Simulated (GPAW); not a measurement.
# A spectrum of AlN on a coarse and a fine mesh

AlN, hexagonal, space group P6₃mc (No. 186), a = 3.113 Å and c = 4.981 Å. Two runs with PBE in GPAW differ in the mesh of k-points alone. The plot shows ε₂ for a field across the optic axis, with Lorentzian lines of 0.24 eV full width.

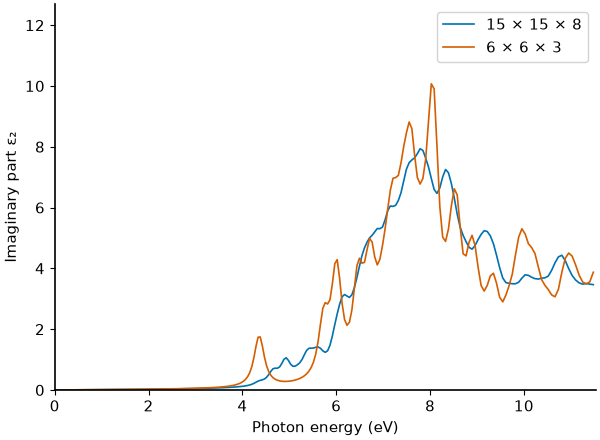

The two curves differ by up to 33 % of the tallest peak. The coarse mesh has peaks at 4.4 and 6.0 eV where the fine one gives less than two thirds of the height. With few points each transition shows as a line of its own, so such peaks belong largely to the sampling, not to the crystal. The dielectric constant ε∞ is less sensitive: 4.29 on the coarse mesh and 4.24 on the fine one.

Values given without a source come from calculations.

Wall times in the study that this comes from, which may hold more runs than are used here (GPAW, PBE, AlN, 4 atoms, cutoff 550 eV), all on 1 thread of Arm Neoverse V2, shared host:

| run | k-mesh | local-field cutoff | wall time |
| --- | --- | --- | --- |
| SCF | 9×9×5 | – | 14 s |
| states at fixed density | 6×6×3 | – | 18 s |
| dielectric function | 6×6×3 | 70 eV | 3.4 s |
| states at fixed density | 15×15×8 | – | 3.4 min |
| dielectric function | 15×15×8 | 70 eV | 19 s |

Each time is that of one step. Some steps read the files of earlier runs, which need not all be listed here.
